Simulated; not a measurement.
# Counting the atoms in a cell of ZnGeP₂

ZnGeP₂, tetragonal, space group P4̄m2 (No. 115), with a = 3.769 Å and c = 5.395 Å. The picture shows the structure after relaxing cell and atoms with LDA.

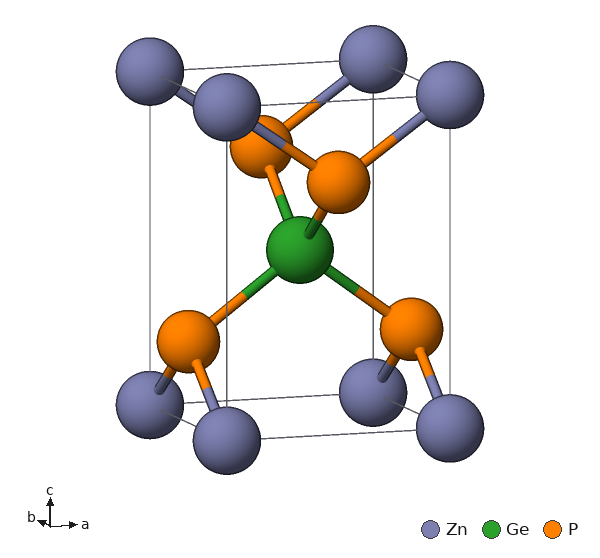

The picture shows more atoms than one cell owns: a corner is shared by eight cells, an edge by four and a face by two. That gives:

| element | place | drawn | share of each | atoms |
| --- | --- | --- | --- | --- |
| Zn | at a corner | 8 | 1/8 | 1 |
| Ge | inside | 1 | 1 | 1 |
| P | on a face | 4 | 1/2 | 2 |

So the cell holds 1 Zn, 1 Ge and 2 P, which is one formula unit of ZnGeP₂.

Its volume is 76.65 Å³ and the atoms in it weigh 199.96 u, so the density is 199.96 × 1.6605 / 76.65 = 4.33 g/cm³.

The structure is taken as given: this run doesn't tell whether it is the form that the compound takes at room conditions.

The run (cell relaxation, LDA, ZnGeP2, 4 atoms, k-mesh 10×10×8, cutoff 420 eV) took 25 s on 2 threads of Arm Neoverse V1, shared host.
